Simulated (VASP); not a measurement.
# Counting the atoms in a cell of CePb₃

CePb₃, cubic, space group Pm3̄m (No. 221), a = 4.800 Å. This is the relaxed structure, by PBEsol in VASP.

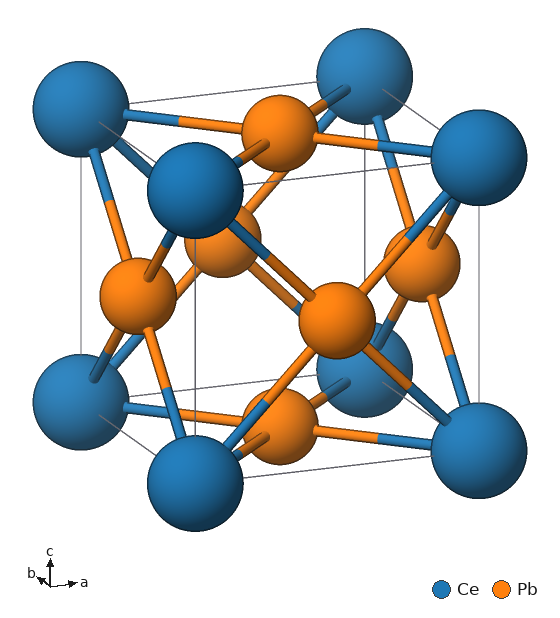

The picture shows more atoms than one cell owns: a corner is shared by eight cells, an edge by four and a face by two. That gives:

```
element        place  drawn  share of each  atoms
     Ce  at a corner      8            1/8      1
     Pb    on a face      6            1/2      3
```

So the cell holds 1 Ce and 3 Pb, which is one formula unit of CePb₃.

Its volume is 110.60 Å³ and the atoms in it weigh 761.72 u, so the density is 761.72 × 1.6605 / 110.60 = 11.44 g/cm³.

Cost of the run (VASP, cell relaxation, PBEsol, spin-polarised, CePb3, 4 atoms, k-mesh 10×10×10, cutoff 450 eV): 2.7 min of wall time on 8 MPI ranks of Intel Xeon 6975P-C (Granite Rapids), shared host.
